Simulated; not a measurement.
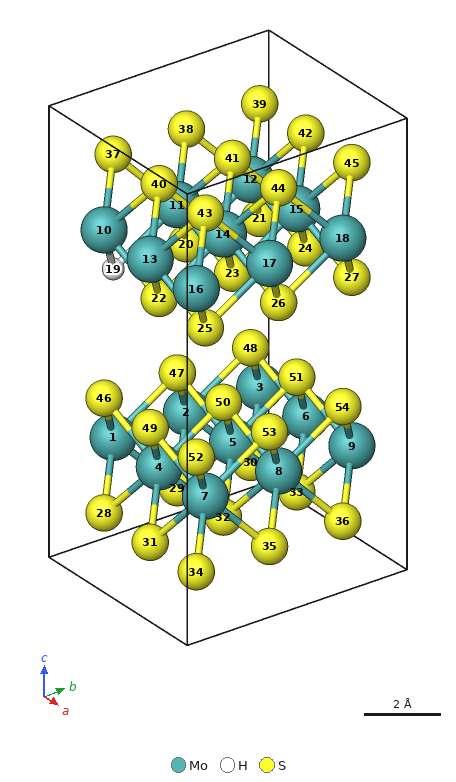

*The structure (ball-and-stick view of the cell of the calculation, seen slightly off an axis; atoms are numbered from 1 in the order of the input).*

**Field-gradient calculation of Mo18HS35 (charge +1) (part 1 of 3)**

The run: field-gradient calculation of Mo18HS35 (defect cell, 54 atoms in the cell, total charge +1). Method and program: DFT, PBE, plane waves, PAW, no spin polarisation.

The structure derives from an entry of the Crystallography Open Database. Figures and captions count atoms from 1; the log counts them from 0 in places.

The input:
```yaml
crystal:
  lattice:
    - [9.507, 0.0, 0.0]
    - [-4.7535, 8.2333035138, 0.0]
    - [0.0, 0.0, 12.324]
  atoms:
    - { symbol: Mo, position: [0.1111111111, 0.2222222222, 0.25] }
    - { symbol: Mo, position: [0.1111111111, 0.5555555556, 0.25] }
    - { symbol: Mo, position: [0.1111111111, 0.8888888889, 0.25] }
    - { symbol: Mo, position: [0.4444444444, 0.2222222222, 0.25] }
    - { symbol: Mo, position: [0.4444444444, 0.5555555556, 0.25] }
    - { symbol: Mo, position: [0.4444444444, 0.8888888889, 0.25] }
    - { symbol: Mo, position: [0.7777777778, 0.2222222222, 0.25] }
    - { symbol: Mo, position: [0.7777777778, 0.5555555556, 0.25] }
    - { symbol: Mo, position: [0.7777777778, 0.8888888889, 0.25] }
    - { symbol: Mo, position: [0.2222222222, 0.1111111111, 0.75] }
    - { symbol: Mo, position: [0.2222222222, 0.4444444444, 0.75] }
    - { symbol: Mo, position: [0.2222222222, 0.7777777778, 0.75] }
    - { symbol: Mo, position: [0.5555555556, 0.1111111111, 0.75] }
    - { symbol: Mo, position: [0.5555555556, 0.4444444444, 0.75] }
    - { symbol: Mo, position: [0.5555555556, 0.7777777778, 0.75] }
    - { symbol: Mo, position: [0.8888888889, 0.1111111111, 0.75] }
    - { symbol: Mo, position: [0.8888888889, 0.4444444444, 0.75] }
    - { symbol: Mo, position: [0.8888888889, 0.7777777778, 0.75] }
    - { symbol: H, position: [0.1111111111, 0.2222222222, 0.623] }
    - { symbol: S, position: [0.1111111111, 0.5555555556, 0.623] }
    - { symbol: S, position: [0.1111111111, 0.8888888889, 0.623] }
    - { symbol: S, position: [0.4444444444, 0.2222222222, 0.623] }
    - { symbol: S, position: [0.4444444444, 0.5555555556, 0.623] }
    - { symbol: S, position: [0.4444444444, 0.8888888889, 0.623] }
    - { symbol: S, position: [0.7777777778, 0.2222222222, 0.623] }
    - { symbol: S, position: [0.7777777778, 0.5555555556, 0.623] }
    - { symbol: S, position: [0.7777777778, 0.8888888889, 0.623] }
    - { symbol: S, position: [0.2222222222, 0.1111111111, 0.123] }
    - { symbol: S, position: [0.2222222222, 0.4444444444, 0.123] }
    - { symbol: S, position: [0.2222222222, 0.7777777778, 0.123] }
    - { symbol: S, position: [0.5555555556, 0.1111111111, 0.123] }
    - { symbol: S, position: [0.5555555556, 0.4444444444, 0.123] }
    - { symbol: S, position: [0.5555555556, 0.7777777778, 0.123] }
    - { symbol: S, position: [0.8888888889, 0.1111111111, 0.123] }
    - { symbol: S, position: [0.8888888889, 0.4444444444, 0.123] }
    - { symbol: S, position: [0.8888888889, 0.7777777778, 0.123] }
    - { symbol: S, position: [0.1111111111, 0.2222222222, 0.877] }
    - { symbol: S, position: [0.1111111111, 0.5555555556, 0.877] }
    - { symbol: S, position: [0.1111111111, 0.8888888889, 0.877] }
    - { symbol: S, position: [0.4444444444, 0.2222222222, 0.877] }
    - { symbol: S, position: [0.4444444444, 0.5555555556, 0.877] }
    - { symbol: S, position: [0.4444444444, 0.8888888889, 0.877] }
    - { symbol: S, position: [0.7777777778, 0.2222222222, 0.877] }
    - { symbol: S, position: [0.7777777778, 0.5555555556, 0.877] }
    - { symbol: S, position: [0.7777777778, 0.8888888889, 0.877] }
    - { symbol: S, position: [0.2222222222, 0.1111111111, 0.377] }
    - { symbol: S, position: [0.2222222222, 0.4444444444, 0.377] }
    - { symbol: S, position: [0.2222222222, 0.7777777778, 0.377] }
    - { symbol: S, position: [0.5555555556, 0.1111111111, 0.377] }
    - { symbol: S, position: [0.5555555556, 0.4444444444, 0.377] }
    - { symbol: S, position: [0.5555555556, 0.7777777778, 0.377] }
    - { symbol: S, position: [0.8888888889, 0.1111111111, 0.377] }
    - { symbol: S, position: [0.8888888889, 0.4444444444, 0.377] }
    - { symbol: S, position: [0.8888888889, 0.7777777778, 0.377] }
total_charge: 1
kpoints:
  mp_grid: { grid: [4, 4, 2] }
scf:
  occupations: { method: fermi_dirac, width: 0.01 }
  algorithm: direct_min
hamiltonian:
  xc: pbe
  pseudopotentials: { kind: paw }
output:
  forces: true
  stress: true
  populations: true
  efg:
    quadrupole_moments_barn: { Mo: -0.022, H: 0.00285783, S: -0.0694 }
    contact_densities: true
```

Command:
```bash
dft run input.yaml --threads 4 --pin off --max-ram 8192MiB --backend cpu --events-out ev --progress --plain --runs-dir out
```

The program's output:
```
Mo: output.efg is read without spin–orbit coupling, which moves field gradients at and beside such atoms by some per cent and up to a factor of two; PAW files take it under magnetization.noncollinear and magnetization.spin_orbit
Engine: dft, x86_64-unknown-linux-gnu
Pseudopotentials: kind: paw
Pseudopotential: Mo, paw, valence charge 14, recommended cutoff 420 eV (normal), Mo.paw
Pseudopotential: H, paw, valence charge 1, recommended cutoff 420 eV (normal), H.paw
Pseudopotential: S, paw, valence charge 6, recommended cutoff 420 eV (normal), S.paw
Functional definition: PBE
  parameter kappa = 0.804
  parameter beta = 0.06672455060314922
  exchange = pbe_x(kappa = kappa, mu = beta*pi^2/3)
  correlation = pbe_c(beta = beta)
Crystal: 54 atoms, lattice volume = 964.649 Å³
Basis set: ecut = 420 eV, 18809 PW (Γ), exchange–correlation on 128×128×180 points (8 copies of the dense FFT grid, shifted against one another)
Bands: 285, of which v1, the nominal top of the filled ones, is band 231 counted from 1 (230 counted from 0)
Symmetry: 6 space group operations
Space group: P3m1 (ITA 156), of the structure as read, at distance tolerance 9.9e-5 Å
k-points: 8 of 32 (time reversal used)
Non-local potential: Mo, projectors of the file, l = 0: 3, l = 1: 2, l = 2: 2, l = 3: 1
Non-local potential: H, projectors of the file, l = 0: 2, l = 1: 1
Non-local potential: S, projectors of the file, l = 0: 2, l = 1: 2, l = 2: 2
PAW form: soft (Blöchl's): semilocal exchange-correlation on the pseudo side does not see the compensation charge
PAW one-centre angular grid: Mo, 590 points (default); XC on 64 Gauss nodes
PAW one-centre angular grid: H, 110 points (default); XC on 64 Gauss nodes
PAW one-centre angular grid: S, 110 points (default); XC on 64 Gauss nodes
Initial density: superposition of atomic densities (neutral atoms scaled as one to the charged cell's electrons: chi_scale 0, normalization atom), corrected by the library's trained network
Initial wavefunctions: pseudopotential atomic-orbital guess
Functional: x = pbe(κ = 0.804, μ = 0.2195149727645171), c = pbe(β = 0.06672455060314922)
SCF iter   1: F=—  HF=-120851.729413 eV  |F-HF|=—  |Δ(HF+E_count)|=         —  Δρ=1.02e-2  dr2=2.46e0  ethr=1.77e-3  ⟨swp⟩=7.1  Hψ=9479  notcnv=0
preconditioner: auto → Resta (q_TF=auto, 2.413 Å⁻¹)  ε∞=8.9  [insulator: Δε(μ)=0.347 eV  Ē_g=7.574 eV  σ=0.010 eV  W_gap=1.00  n_scr=224 (ndim 8)  ℏωp=21.3 eV  f_vac=0.021  D(μ)=0.00/eV (n_scr^D=0)  ε∞_Penn≈8.9]
SCF iter   2: F=—  HF=-120851.746967 eV  |F-HF|=—  |Δ(HF+E_count)|=   1.76e-2  Δρ=7.87e-3  dr2=1.98e0  ethr=5.33e-4  ⟨swp⟩=6.4  Hψ=6330  notcnv=0  defer=3
iter 3 solved again at ethr=4.22e-5 eV; its pass at ethr=4.29e-4 eV (dr2=1.95e-1 eV) is discarded
SCF iter   3: F=—  HF=-120851.493677 eV  |F-HF|=—  |Δ(HF+E_count)|=   2.53e-1  Δρ=2.14e-3  dr2=2.14e-1  ethr=4.22e-5  ⟨swp⟩=11.1  Hψ=10221  notcnv=2  defer=17
SCF iter   4: F=—  HF=-120851.463079 eV  |F-HF|=—  |Δ(HF+E_count)|=   3.06e-2  Δρ=4.40e-4  dr2=8.44e-3  ethr=4.22e-5  ⟨swp⟩=11.0  Hψ=5267  notcnv=0  defer=13
SCF iter   5: F=—  HF=-120851.461702 eV  |F-HF|=—  |Δ(HF+E_count)|=   1.38e-3  Δρ=1.29e-4  dr2=7.39e-4  ethr=1.83e-6  ⟨swp⟩=8.6  Hψ=4978  notcnv=0  defer=19
SCF iter   6: F=—  HF=-120851.461605 eV  |F-HF|=—  |Δ(HF+E_count)|=   9.75e-5  Δρ=3.45e-5  dr2=4.91e-5  ethr=1.60e-7  ⟨swp⟩=3.8  Hψ=4359  notcnv=0  defer=11
SCF iter   7: F=—  HF=-120851.461603 eV  |F-HF|=—  |Δ(HF+E_count)|=   2.08e-6  Δρ=1.77e-5  dr2=1.11e-5  ethr=1.06e-8  ⟨swp⟩=3.9  Hψ=4710  notcnv=0  defer=11
SCF iter   8: F=—  HF=-120851.461602 eV  |F-HF|=—  |Δ(HF+E_count)|=   1.09e-6  Δρ=5.23e-6  dr2=1.27e-6  ethr=2.40e-9  ⟨swp⟩=3.2  Hψ=4227  notcnv=0  defer=10
SCF iter   9: F=—  HF=-120851.461602 eV  |F-HF|=—  |Δ(HF+E_count)|=   1.70e-7  Δρ=2.03e-6  dr2=1.52e-7  ethr=2.76e-10  ⟨swp⟩=3.4  Hψ=4227  notcnv=0  defer=9
SCF iter  10: F=-120851.461602 eV  HF=-120851.461602 eV  |F-HF|=2.40e-8  |Δ(HF+E_count)|=   9.78e-9  Δρ=9.63e-7  dr2=2.57e-8  ethr=3.29e-11  ⟨swp⟩=3.5  Hψ=4493  notcnv=0  defer=8
the search or the solves at the SCF's close seem to have found levels that the self-consistency loop had missed (the run counts 1). By its estimate they hold under 1e-12 electrons; where the run keeps them, the occupations were computed again with them
SCF 1 converged in 10 iterations: F = -120851.461602 eV  dr2 = 2.57e-8
  Residual-converged pass: ⟨swp⟩=3.0  Hψ=4333  notcnv=0  max |occ|·‖R‖ = 6.3e-6 eV (tolerance 6.7e-6 eV)  dr2=3.05e-8  dr2_onsite=4.34e-10  max |Δocc| = 7.2e-10
  greatest PAW one-centre occupation: 0.998 electrons in one spin orbital (limit 2), on the Mo atom at site 13 (counted from 0), in its partial waves of l = 0
```

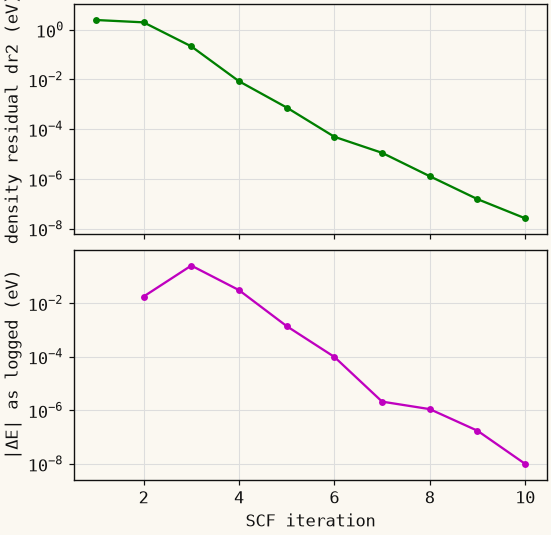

*Convergence of the self-consistent field: density residual dr2 and size of the energy change against the SCF iteration.*

The residual falls at every step.

```
SCF converged after 10 iterations
Stability not checked: this state was not tested for a lower state beside it, because a direct minimisation reached the state, and no test of it is asked (direct_minimisation; see scf.lower_state_search)
Free energy (F): -120851.461602 eV
Harris-Foulkes:  -120851.461602 eV  (|F-HF|=2.40e-8)
Internal energy: -120851.460785 eV  (E = F + TS)
E sigma→0 (E₀):  -120851.461193 eV
Entropy (-TS):   -0.000817 eV (-0.015 meV/atom)
Fermi energy:    10.682012 eV
--- Per-component energies (eV) ---
  E_band       = -2932.183046
  E_kinetic    = 11682.736538
  E_local      = -35565.175803  (includes V_loc(G=0)·N_el)
  E_nonlocal   = 3554.665802
  E_hartree    = 13671.255359
  E_xc         = -6709.198765
  E_vxc        = -7193.692066  (∫ρ·V_xc dr)
  E_paw        = -78625.494988  (= ΣΔE_a)
  E_vpaw       = -2753.226873  (= ΣTr[D̂ρ^β])
  E_aug_tail   = -0.000187  (compensation charges beyond the density's cutoff)
  E_ewald      = -28860.248741
  E_smearing   = -0.000817  (= −TS)
  E_closure    = 0.000000  (closes the sum)
  E_deformation_potential = 16.830342  (in the stress; not in F)
  Σ components = -120851.461602   (vs F -120851.461602, Δ=0.00e0)
--- Forces (eV/Å), atoms counted from 1 ---
  atom   1  Mo     0.00000000    -0.00000000    -0.01642297
  atom   2  Mo     0.00300241    -0.00491041     0.02270375
  atom   3  Mo    -0.00275134     0.00505536     0.02270375
  atom   4  Mo    -0.00575374    -0.00014495     0.02270375
  atom   5  Mo    -0.00300241    -0.00491041     0.02270375
  atom   6  Mo     0.00000000    -0.00000000     0.04119530
  atom   7  Mo     0.00575374    -0.00014495     0.02270375
  atom   8  Mo     0.00000000    -0.00000000     0.03910590
  atom   9  Mo     0.00275134     0.00505536     0.02270375
  atom  10  Mo    -0.43420261     0.25068699    -0.37027653
  atom  11  Mo     0.00000000    -0.50137399    -0.37027653
  atom  12  Mo     0.00205187     0.00118465    -0.22911627
  atom  13  Mo    -0.00000000    -0.00236929    -0.22911627
  atom  14  Mo    -0.34842222    -0.20116166    -0.12622487
  atom  15  Mo    -0.00205187     0.00118465    -0.22911627
  atom  16  Mo     0.43420261     0.25068699    -0.37027653
  atom  17  Mo     0.34842222    -0.20116166    -0.12622487
  atom  18  Mo     0.00000000     0.40232332    -0.12622487
  atom  19  H     -0.00000000     0.00000000     1.69568028
  atom  20  S      0.12254937    -0.22319674     0.14064964
  atom  21  S     -0.13201937     0.21772924     0.14064964
  atom  22  S     -0.25456873     0.00546751     0.14064964
  atom  23  S     -0.12254937    -0.22319674     0.14064964
  atom  24  S     -0.00000000     0.00000000     0.04663258
  atom  25  S      0.25456873     0.00546751     0.14064964
  atom  26  S      0.00000000     0.00000000    -0.01182631
  atom  27  S      0.13201937     0.21772924     0.14064964
  atom  28  S      0.00093183    -0.00053799     0.07814028
  atom  29  S     -0.00000000     0.00107598     0.07814028
  atom  30  S      0.00071088     0.00041043     0.07674530
  atom  31  S      0.00000000    -0.00082085     0.07674530
  atom  32  S      0.00470651     0.00271731     0.07914138
  atom  33  S     -0.00071088     0.00041043     0.07674530
  atom  34  S     -0.00093183    -0.00053799     0.07814028
  atom  35  S     -0.00470651     0.00271731     0.07914138
  atom  36  S      0.00000000    -0.00543461     0.07914138
  atom  37  S      0.00000000     0.00000000    -0.55780661
  atom  38  S      0.25373506    -0.03693035    -0.00312127
  atom  39  S      0.09488491     0.23820618    -0.00312127
  atom  40  S     -0.15885015    -0.20127583    -0.00312127
  atom  41  S     -0.25373506    -0.03693035    -0.00312127
  atom  42  S      0.00000000     0.00000000     0.02788096
  atom  43  S      0.15885015    -0.20127583    -0.00312127
  atom  44  S      0.00000000     0.00000000    -0.04788764
  atom  45  S     -0.09488491     0.23820618    -0.00312127
  atom  46  S     -0.02673203     0.01543374    -0.06275544
  atom  47  S      0.00000000    -0.03086749    -0.06275544
  atom  48  S     -0.00231015    -0.00133377    -0.08468440
  atom  49  S      0.00000000     0.00266753    -0.08468440
  atom  50  S     -0.01268597    -0.00732425    -0.08696063
  atom  51  S      0.00231015    -0.00133377    -0.08468440
  atom  52  S      0.02673203     0.01543374    -0.06275544
  atom  53  S      0.01268597    -0.00732425    -0.08696063
  atom  54  S      0.00000000     0.01464850    -0.08696063
  max |Σ_I F_I| component: 2.93e-5 eV/Å
--- Stress (GPa, compression-positive) ---
        0.976352       0.000000       0.000000
        0.000000       0.976352       0.000000
        0.000000       0.000000       1.505958
  P = ⅓ Tr σ = 1.1529 GPa (11.529 kbar)
```

The run behind this (54 atoms in its input) took 5.2 min of wall time on 4 threads of Intel Xeon 6975P-C (Granite Rapids), with a peak memory of 5.2 GiB. The host was shared, and the program was a development build.
